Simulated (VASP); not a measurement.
# ZnSe (Stilleite): accuracy against cost in the SCF solver and smearing, part 2 of 3

Aim: find what the SCF solver and smearing change for ZnSe (Stilleite), and what they cost. The atoms are off their equilibrium sites, so that forces can be compared too. The series runs use r2SCAN. The atoms of the start are displaced at random from the sites of a F-43m cell.

VASP 6.6.1; r2SCAN; plane waves and PAW (Zn, Se).

Still holding for the runs below: Spin-orbit coupling is off here; it would split degenerate levels, and it lifts a valence top of Se p states by about 0.1 eV.

So far. Step 4 (SCF solver: ALGO = VeryFast): Against the first of the series the energy stays within 0.01 meV an atom; the pressure moves by +0.05 GPa, after 21 cycles in 7.1 min. Step 5 (SCF solver: ALGO = All): Against the first of the series the energy stays within 0.01 meV an atom; the pressure moves by -0.02 GPa, after 18 cycles in 6.2 min.

## 6. SCF solver: ALGO = Damped

INCAR

```
SYSTEM = ZnSe
PREC = Accurate
ENCUT = 400
EDIFF = 1E-06
NELM = 100
ISMEAR = -1
SIGMA = 0.05
LREAL = .FALSE.
ALGO = Damped
METAGGA = R2SCAN
LASPH = .TRUE.
NBANDS = 15
LORBIT = 11
LWAVE = .FALSE.
LCHARG = .FALSE.
KPAR = 2
ISIF = 2
```

POSCAR

```
ZnSe
1.0
    0.0000000000      2.8338000000      2.8338000000
    2.8338000000      0.0000000000      2.8338000000
    2.8338000000      2.8338000000      0.0000000000
Zn Se
1 1
Direct
   -0.0007710000      0.0024180000     -0.0012080000
    0.2407990000      0.2413540000      0.2578680000
```

KPOINTS

```
Automatic mesh
0
Gamma
8 8 8
0 0 0
```

PAW data sets: Zn and Se (PBE family, release 64).

On the command line:

```sh
> mpirun -np 2 vasp_std
```

The program printed:

```text
[... set-up lines as in an earlier step ...]
 entering main loop
       N       E                     dE             d eps       ncg     rms           ort
DAV:   1     0.114450262849E+03    0.11445E+03   -0.73893E+03  3900   0.130E+03
DAV:   2     0.372613627426E+01   -0.11072E+03   -0.10448E+03  3900   0.306E+02
DAV:   3    -0.227105226150E+02   -0.26437E+02   -0.25681E+02  3900   0.137E+02
DAV:   4    -0.270740543622E+02   -0.43635E+01   -0.43087E+01  3900   0.616E+01
[...]
DMP:  21    -0.248941510888E+02   -0.33670E-05   -0.17647E-06  3900   0.284E-06   0.411E-06
DMP:  22    -0.248941525006E+02   -0.14118E-05   -0.12296E-06  3900   0.462E-06  -0.405E-06
DMP:  23    -0.248941518697E+02    0.63091E-06   -0.44092E-07  3900   0.761E-07   0.893E-07
 final diagonalization occupied
   1 F= -.24894152E+02 E0= -.24894152E+02  d E =-.154045E-09
```

It took 5.4 min on 2 MPI ranks of Intel Xeon Platinum 8259CL at 2.50GHz (Skylake/Cascade Lake), shared host; peak memory 0.71 GiB; 11 min of CPU time.

From OUTCAR (step 6):

```text
  Total       -0.0505977     -0.0490411     -0.0720330      0.2953847      0.0307446     -0.0100563
  in kB       -1.7811652     -1.7263656     -2.5357392     10.3982680      1.0822857     -0.3540076
  external PRESSURE =      -2.0144233 kB  Pullay stress =       0.0000000 kB

 POSITION                                       TOTAL-FORCE (eV/Angst)
 -----------------------------------------------------------------------------------
      2.83723      5.66199      2.83847        -0.025866     -0.000632     -0.297743
      1.41470      1.41312      1.36633         0.025866      0.000632      0.297743
 -----------------------------------------------------------------------------------
    total drift:                                0.006286     -0.008941      0.008630

  FREE ENERGIE OF THE ION-ELECTRON SYSTEM (eV)
  ---------------------------------------------------
  free  energy   TOTEN  =       -24.8941518697 eV

  energy  without entropy=      -24.8941518695  energy(sigma->0) =      -24.89415187

[... 2 parts as in an earlier step ...]

[... 1 further part left out ...]
[key lines of the parts left out:]
E-fermi :   2.2605
```

Against the first of the series the energy stays within 0.01 meV an atom; the pressure moves by +0.01 GPa, after 23 cycles in 5.4 min.

## 7. SCF solver: AMIX = 0.1, BMIX = 0.01

Changes to INCAR since step 6:

```diff
@@ -8,3 +8,3 @@
 LREAL = .FALSE.
-ALGO = Damped
+ALGO = Normal
 METAGGA = R2SCAN
@@ -17 +17,3 @@
 ISIF = 2
+AMIX = 0.1
+BMIX = 0.01
```

POSCAR is that of step 6.

KPOINTS is that of step 6.

On the command line:

```sh
> mpirun -np 2 vasp_std
```

The program printed:

```text
[... set-up lines as in an earlier step ...]
 entering main loop
       N       E                     dE             d eps       ncg     rms          rms(c)
[... 5 cycles as in an earlier step ...]
DAV:   6    -0.249841038744E+02    0.26918E+01   -0.52965E-01  9284   0.166E+01    0.532E+00
DAV:   7    -0.249090618132E+02    0.75042E-01   -0.89462E-02 11980   0.415E+00    0.458E+00
DAV:   8    -0.248804341743E+02    0.28628E-01   -0.21370E-01 11798   0.723E+00    0.265E+00
DAV:   9    -0.249059539964E+02   -0.25520E-01   -0.11618E-01  9242   0.388E+00    0.570E-01
[...]
DAV:  17    -0.248941503661E+02    0.48285E-05   -0.32589E-06  6519   0.483E-02    0.261E-03
DAV:  18    -0.248941514889E+02   -0.11228E-05   -0.41173E-07  4047   0.163E-02    0.557E-04
DAV:  19    -0.248941514701E+02    0.18822E-07   -0.56356E-08  4075   0.215E-03
   1 F= -.24894151E+02 E0= -.24894151E+02  d E =-.158033E-09
```

Wall time 4.7 min (2 MPI ranks); peak memory 0.51 GiB; 9.3 min of CPU time.

From OUTCAR (step 7):

```text
  Total       -0.0599435     -0.0583885     -0.0813756      0.2953714      0.0307498     -0.0100605
  in kB       -2.1101575     -2.0554205     -2.8646220     10.3977979      1.0824686     -0.3541554
  external PRESSURE =      -2.3434000 kB  Pullay stress =       0.0000000 kB

 POSITION                                       TOTAL-FORCE (eV/Angst)
 -----------------------------------------------------------------------------------
      2.83723      5.66199      2.83847        -0.025858     -0.000633     -0.297730
      1.41470      1.41312      1.36633         0.025858      0.000633      0.297730
 -----------------------------------------------------------------------------------
    total drift:                                0.006313     -0.008945      0.008809

  FREE ENERGIE OF THE ION-ELECTRON SYSTEM (eV)
  ---------------------------------------------------
  free  energy   TOTEN  =       -24.8941514701 eV

  energy  without entropy=      -24.8941514700  energy(sigma->0) =      -24.89415147

[... 2 parts as in an earlier step ...]

[... 1 further part left out ...]
[key lines of the parts left out:]
E-fermi :   2.2569
```

Against the first of the series the energy stays within 0.01 meV an atom; the pressure moves by -0.02 GPa, after 19 cycles in 4.7 min.

## 8. SCF solver: AMIX = 0.8

Changes to INCAR since step 7:

```diff
@@ -17,3 +17,2 @@
 ISIF = 2
-AMIX = 0.1
-BMIX = 0.01
+AMIX = 0.8
```

POSCAR is that of step 7.

KPOINTS is that of step 7.

On the command line:

```sh
> mpirun -np 2 vasp_std
```

The program printed:

```text
[... set-up lines as in an earlier step ...]
 entering main loop
       N       E                     dE             d eps       ncg     rms          rms(c)
[... 5 cycles as in an earlier step ...]
DAV:   6    -0.250089075674E+02    0.26670E+01   -0.29008E+00  9508   0.542E+01    0.531E+00
DAV:   7    -0.248822695576E+02    0.12664E+00   -0.80906E-01  9655   0.217E+01    0.208E+00
DAV:   8    -0.248935246625E+02   -0.11255E-01   -0.48617E-02  9795   0.215E+00    0.655E-01
DAV:   9    -0.248940357375E+02   -0.51107E-03   -0.35051E-03  9235   0.757E-01    0.905E-02
DAV:  10    -0.248941734333E+02   -0.13770E-03   -0.86129E-04 10103   0.796E-01    0.653E-02
DAV:  11    -0.248941431811E+02    0.30252E-04   -0.15342E-04  9921   0.361E-01    0.101E-02
DAV:  12    -0.248941530404E+02   -0.98593E-05   -0.11089E-05 10159   0.407E-02    0.210E-03
DAV:  13    -0.248941522294E+02    0.81099E-06   -0.80319E-07  5048   0.136E-02
   1 F= -.24894152E+02 E0= -.24894152E+02  d E =-.157995E-09
```

Run time: 3.3 min. Hardware: 2 MPI ranks; peak memory 0.51 GiB.

OUTCAR, selected parts (step 8):

```text
  Total       -0.0516973     -0.0501415     -0.0731353      0.2954065      0.0307486     -0.0100571
  in kB       -1.8198710     -1.7651032     -2.5745422     10.3990341      1.0824260     -0.3540360
  external PRESSURE =      -2.0531721 kB  Pullay stress =       0.0000000 kB

 POSITION                                       TOTAL-FORCE (eV/Angst)
 -----------------------------------------------------------------------------------
      2.83723      5.66199      2.83847        -0.025860     -0.000633     -0.297717
      1.41470      1.41312      1.36633         0.025860      0.000633      0.297717
 -----------------------------------------------------------------------------------
    total drift:                                0.006293     -0.008939      0.008692

  FREE ENERGIE OF THE ION-ELECTRON SYSTEM (eV)
  ---------------------------------------------------
  free  energy   TOTEN  =       -24.8941522294 eV

  energy  without entropy=      -24.8941522292  energy(sigma->0) =      -24.89415223

[... 2 parts as in an earlier step ...]

[... 1 further part left out ...]
[key lines of the parts left out:]
E-fermi :   2.2569
```

Against the first of the series the energy stays within 0.01 meV an atom; the pressure moves by +0.01 GPa, after 13 cycles in 3.3 min.

## 9. SCF solver: IMIX = 1, AMIX = 0.2

Changes to INCAR since step 8:

```diff
@@ -17,2 +17,3 @@
 ISIF = 2
-AMIX = 0.8
+IMIX = 1
+AMIX = 0.2
```

POSCAR is that of step 8.

KPOINTS is that of step 8.

On the command line:

```sh
> mpirun -np 2 vasp_std
```

The program printed:

```text
[... set-up lines as in an earlier step ...]
 entering main loop
       N       E                     dE             d eps       ncg     rms          rms(c)
[... 5 cycles as in an earlier step ...]
DAV:   6    -0.249471293251E+02    0.27287E+01   -0.73142E-01  8892   0.218E+01    0.506E+00
DAV:   7    -0.249000985163E+02    0.47031E-01   -0.10557E-01  9187   0.286E+00    0.409E+00
DAV:   8    -0.248911931394E+02    0.89054E-02   -0.20247E-02  8985   0.115E+00    0.331E+00
DAV:   9    -0.248884032964E+02    0.27898E-02   -0.73833E-03  9638   0.711E-01    0.268E+00
[...]
DAV:  37    -0.248941465593E+02   -0.14085E-05   -0.24569E-08  3921   0.150E-03    0.546E-03
DAV:  38    -0.248941476576E+02   -0.10983E-05   -0.16974E-08  3921   0.124E-03    0.442E-03
DAV:  39    -0.248941485154E+02   -0.85784E-06   -0.11770E-08  3921   0.103E-03
   1 F= -.24894149E+02 E0= -.24894149E+02  d E =-.158066E-09
```

Run time: 8.6 min. Hardware: 2 MPI ranks; peak memory 0.51 GiB; 17 min of CPU time.

From OUTCAR (step 9):

```text
  Total       -0.0536671     -0.0521129     -0.0751030      0.2954131      0.0307475     -0.0100585
  in kB       -1.8892122     -1.8345025     -2.6438103     10.3992691      1.0823883     -0.3540829
  external PRESSURE =      -2.1225083 kB  Pullay stress =       0.0000000 kB

 POSITION                                       TOTAL-FORCE (eV/Angst)
 -----------------------------------------------------------------------------------
      2.83723      5.66199      2.83847        -0.025868     -0.000630     -0.297769
      1.41470      1.41312      1.36633         0.025868      0.000630      0.297769
 -----------------------------------------------------------------------------------
    total drift:                                0.006278     -0.008935      0.008543

  FREE ENERGIE OF THE ION-ELECTRON SYSTEM (eV)
  ---------------------------------------------------
  free  energy   TOTEN  =       -24.8941485154 eV

  energy  without entropy=      -24.8941485153  energy(sigma->0) =      -24.89414852

[... 2 parts as in an earlier step ...]

[... 1 further part left out ...]
[key lines of the parts left out:]
E-fermi :   2.2569
```

Against the first of the series the energy stays within 0.01 meV an atom and the pressure within 0.01 GPa, after 39 cycles in 8.6 min.

## 10. The SCF solver series as a table

This step: convergence of r2SCAN results with the solver; plane waves and PAW (VASP 6.6.1).

This step runs nothing: it gathers the runs above.

Differences are taken from the run with ALGO = Normal. Results of the series, by row:

```csv
setting,status,energy less the reference (meV/atom),pressure (GPa),largest force difference (meV/Å),gap (eV),SCF cycles,wall time (s)
ALGO = Normal,converged,0,-0.2151,0,1.81,15,225
ALGO = Fast,converged,1.60e-4,-0.2156,0.006,1.81,16,310
ALGO = VeryFast,converged,2.00e-5,-0.1697,0.002,1.81,21,426.1
ALGO = All,converged,-4.75e-4,-0.2372,0.005,1.81,18,375
ALGO = Damped,converged,-5.00e-5,-0.2014,0.015,1.81,23,322
"AMIX = 0.1, BMIX = 0.01",converged,1.50e-4,-0.2343,0.006,1.81,19,281
AMIX = 0.8,converged,-2.30e-4,-0.2053,0.011,1.81,13,199
"IMIX = 1, AMIX = 0.2",converged,0.001625,-0.2123,0.041,1.809,39,516.1
```

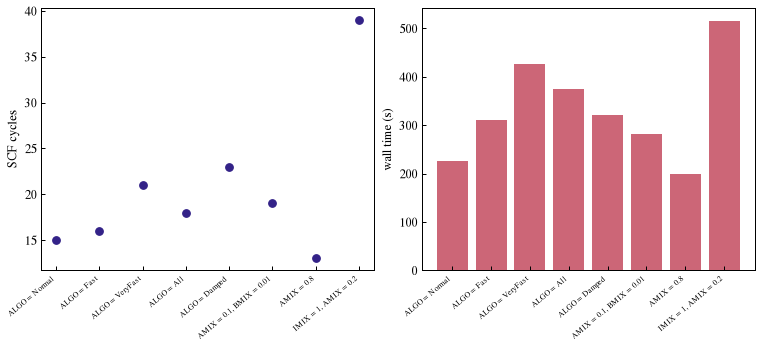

The SCF cycles and the wall time by setting.

## 11. Smearing: ISMEAR = -1, SIGMA = 0.01

This step: r2SCAN; plane waves and PAW (Zn, Se) (VASP 6.6.1).

With a gap, smearing should do nothing until its tail reaches across the gap.

Changes to INCAR since step 9:

```diff
@@ -6,3 +6,3 @@
 ISMEAR = -1
-SIGMA = 0.05
+SIGMA = 0.01
 LREAL = .FALSE.
@@ -17,3 +17 @@
 ISIF = 2
-IMIX = 1
-AMIX = 0.2
```

POSCAR is that of step 9.

KPOINTS is that of step 9.

On the command line:

```sh
> mpirun -np 2 vasp_std
```

The program printed:

```text
[... set-up lines as in an earlier step ...]
 entering main loop
       N       E                     dE             d eps       ncg     rms          rms(c)
DAV:   1     0.581634262810E+02    0.58163E+02   -0.78140E+03  7808   0.116E+03
DAV:   2    -0.229338501348E+02   -0.81097E+02   -0.76972E+02  8941   0.234E+02
DAV:   3    -0.276423355359E+02   -0.47085E+01   -0.46936E+01  9319   0.598E+01
DAV:   4    -0.276757172642E+02   -0.33382E-01   -0.33379E-01  9585   0.549E+00
DAV:   5    -0.276758665080E+02   -0.14924E-03   -0.14924E-03  9718   0.322E-01    0.504E+00
DAV:   6    -0.249079145562E+02    0.27680E+01   -0.13874E+00  8752   0.341E+01    0.471E+00
DAV:   7    -0.248782871557E+02    0.29627E-01   -0.30702E-01  9704   0.915E+00    0.222E+00
DAV:   8    -0.248922397930E+02   -0.13953E-01   -0.34999E-02  9592   0.180E+00    0.538E-01
DAV:   9    -0.248940627770E+02   -0.18230E-02   -0.42799E-03 10313   0.152E+00    0.870E-02
[... 1 cycle as in an earlier step ...]
DAV:  11    -0.248941571292E+02    0.24308E-04   -0.35260E-04 10453   0.419E-01    0.421E-02
[... 1 cycle as in an earlier step ...]
DAV:  13    -0.248941518316E+02   -0.69992E-05   -0.11203E-05 10369   0.648E-02    0.438E-03
[... 1 cycle as in an earlier step ...]
DAV:  15    -0.248941517669E+02   -0.99897E-06   -0.14007E-07  4131   0.789E-03
   1 F= -.24894152E+02 E0= -.24894152E+02  d E =-.107346E-10
```

The job ended after 3.8 min (2 MPI ranks; peak memory 0.51 GiB; 7.6 min of CPU time).

Parts of OUTCAR (step 11):

```text
   NELECT =      18.0000    total number of electrons

 E-fermi :   1.5367

  Total       -0.0544884     -0.0529338     -0.0759236      0.2953793      0.0307429     -0.0100584
  in kB       -1.9181270     -1.8633982     -2.6726983     10.3980771      1.0822258     -0.3540809
  external PRESSURE =      -2.1514078 kB  Pullay stress =       0.0000000 kB

  FREE ENERGIE OF THE ION-ELECTRON SYSTEM (eV)
  ---------------------------------------------------
  free  energy   TOTEN  =       -24.8941517669 eV

  energy  without entropy=      -24.8941517669  energy(sigma->0) =      -24.89415177

[... 17 parts as in an earlier step ...]

[... 2 further parts left out ...]
```

This step gave:

| Item | Value |
| --- | --- |
| SCF cycles | 15 |
| Fermi energy | 1.537 eV |
| pressure | -0.2151 GPa |

The series starts at -12.4471 eV an atom and -0.22 GPa, after 15 cycles in 3.8 min. The entropy term T·S comes to 0.00 meV an atom in size.

## 12. Smearing: ISMEAR = -1, SIGMA = 0.05

Changes to INCAR since step 11:

```diff
@@ -6,3 +6,3 @@
 ISMEAR = -1
-SIGMA = 0.01
+SIGMA = 0.05
 LREAL = .FALSE.
```

POSCAR is that of step 11.

KPOINTS is that of step 11.

On the command line:

```sh
> mpirun -np 2 vasp_std
```

The program printed:

```text
[... set-up lines as in an earlier step ...]
 entering main loop
       N       E                     dE             d eps       ncg     rms          rms(c)
[... 15 cycles as in an earlier step ...]
   1 F= -.24894152E+02 E0= -.24894152E+02  d E =-.158016E-09
```

The job ended after 3.8 min (2 MPI ranks; peak memory 0.51 GiB; 7.5 min of CPU time).

OUTCAR, selected parts (step 12):

```text
[... 6 parts as in an earlier step ...]

[... 1 further part left out ...]
[key lines of the parts left out:]
E-fermi :   2.2569
```

Against the run before the energy at zero width stays within 0.01 meV an atom and the pressure within 0.01 GPa, after 15 cycles in 3.8 min. The entropy term T·S comes to 0.00 meV an atom in size.

## 13. Smearing: ISMEAR = -1, SIGMA = 0.1

Changes to INCAR since step 12:

```diff
@@ -6,3 +6,3 @@
 ISMEAR = -1
-SIGMA = 0.05
+SIGMA = 0.1
 LREAL = .FALSE.
```

POSCAR is that of step 12.

KPOINTS is that of step 12.

On the command line:

```sh
> mpirun -np 2 vasp_std
```

The program printed:

```text
[... set-up lines as in an earlier step ...]
 entering main loop
       N       E                     dE             d eps       ncg     rms          rms(c)
DAV:   1     0.581546380856E+02    0.58155E+02   -0.78140E+03  7808   0.116E+03
DAV:   2    -0.229339783683E+02   -0.81089E+02   -0.76965E+02  8941   0.234E+02
DAV:   3    -0.276423365089E+02   -0.47084E+01   -0.46929E+01  9319   0.598E+01
DAV:   4    -0.276757182203E+02   -0.33382E-01   -0.33379E-01  9585   0.549E+00
[...]
DAV:  13    -0.248941520435E+02   -0.69996E-05   -0.11204E-05 10369   0.648E-02    0.438E-03
DAV:  14    -0.248941509795E+02    0.10640E-05   -0.25485E-06  6785   0.299E-02    0.789E-04
DAV:  15    -0.248941519788E+02   -0.99932E-06   -0.14009E-07  4131   0.789E-03
   1 F= -.24894152E+02 E0= -.24894151E+02  d E =-.229121E-05
```

Run time: 3.8 min. Hardware: 2 MPI ranks; peak memory 0.51 GiB; 7.6 min of CPU time.

From OUTCAR (step 13):

```text
  Total       -0.0544842     -0.0529295     -0.0759193      0.2953804      0.0307430     -0.0100584
  in kB       -1.9179764     -1.8632482     -2.6725451     10.3981181      1.0822297     -0.3540822
  external PRESSURE =      -2.1512566 kB  Pullay stress =       0.0000000 kB

  FREE ENERGIE OF THE ION-ELECTRON SYSTEM (eV)
  ---------------------------------------------------
  free  energy   TOTEN  =       -24.8941519788 eV

  energy  without entropy=      -24.8941496876  energy(sigma->0) =      -24.89415083

[... 3 parts as in an earlier step ...]

[... 1 further part left out ...]
[key lines of the parts left out:]
E-fermi :   2.3437
```

Against the run before the energy at zero width stays within 0.01 meV an atom and the pressure within 0.01 GPa, after 15 cycles in 3.8 min. The entropy term T·S comes to 0.00 meV an atom in size.

## 14. Smearing: ISMEAR = -1, SIGMA = 0.2

Changes to INCAR since step 13:

```diff
@@ -6,3 +6,3 @@
 ISMEAR = -1
-SIGMA = 0.1
+SIGMA = 0.2
 LREAL = .FALSE.
```

POSCAR is that of step 13.

KPOINTS is that of step 13.

On the command line:

```sh
> mpirun -np 2 vasp_std
```

The program printed:

```text
[... set-up lines as in an earlier step ...]
 entering main loop
       N       E                     dE             d eps       ncg     rms          rms(c)
DAV:   1     0.581326226407E+02    0.58133E+02   -0.78140E+03  7808   0.116E+03
DAV:   2    -0.229346155215E+02   -0.81067E+02   -0.76940E+02  8941   0.234E+02
DAV:   3    -0.276424922633E+02   -0.47079E+01   -0.46919E+01  9319   0.598E+01
DAV:   4    -0.276758729825E+02   -0.33381E-01   -0.33378E-01  9585   0.549E+00
[...]
DAV:  14    -0.248942242647E+02    0.10748E-05   -0.25667E-06  6778   0.301E-02    0.795E-04
DAV:  15    -0.248942252683E+02   -0.10036E-05   -0.14142E-07  4131   0.796E-03    0.290E-04
DAV:  16    -0.248942250818E+02    0.18651E-06   -0.64129E-08  4089   0.411E-03
   1 F= -.24894225E+02 E0= -.24893980E+02  d E =-.490449E-03
```

It took 4 min on 2 MPI ranks; peak memory 0.51 GiB.

Parts of OUTCAR (step 14):

```text
  Total       -0.0594367     -0.0578820     -0.0808749      0.2955499      0.0307612     -0.0100649
  in kB       -2.0923190     -2.0375898     -2.8469939     10.4040848      1.0828701     -0.3543091
  external PRESSURE =      -2.3256342 kB  Pullay stress =       0.0000000 kB

 POSITION                                       TOTAL-FORCE (eV/Angst)
 -----------------------------------------------------------------------------------
      2.83723      5.66199      2.83847        -0.025861     -0.000631     -0.297698
      1.41470      1.41312      1.36633         0.025861      0.000631      0.297698
 -----------------------------------------------------------------------------------
    total drift:                                0.006291     -0.008938      0.008661

  FREE ENERGIE OF THE ION-ELECTRON SYSTEM (eV)
  ---------------------------------------------------
  free  energy   TOTEN  =       -24.8942250818 eV

  energy  without entropy=      -24.8937346330  energy(sigma->0) =      -24.89397986

[... 2 parts as in an earlier step ...]

[... 1 further part left out ...]
[key lines of the parts left out:]
E-fermi :   2.5342
```

Against the run before the energy at zero width moves by +0.09 meV an atom and the pressure by -0.02 GPa, after 16 cycles in 4 min. The entropy term T·S comes to 0.25 meV an atom in size.

(Part 2 of 3 ends here.)

[Lines on the potential files, build, host, timing and source positions are cut from VASP's logs without a mark.]

[Logs are printed without paths, hosts, clocks, repeated set-up lines and the standing remarks that a program may print on its own settings, such as how far it seeks lower states.]

[Hosts, paths, dates, database ids (printed as entryN), source tags and the programs' standing remarks are cut or masked in the printed files.]

[A measured line is paired with the nearest computed mode of its activity, which favours agreement.]

[In band tables of VASP the shares of atoms and orbitals are scaled to a sum of 1 inside the atoms' spheres.]
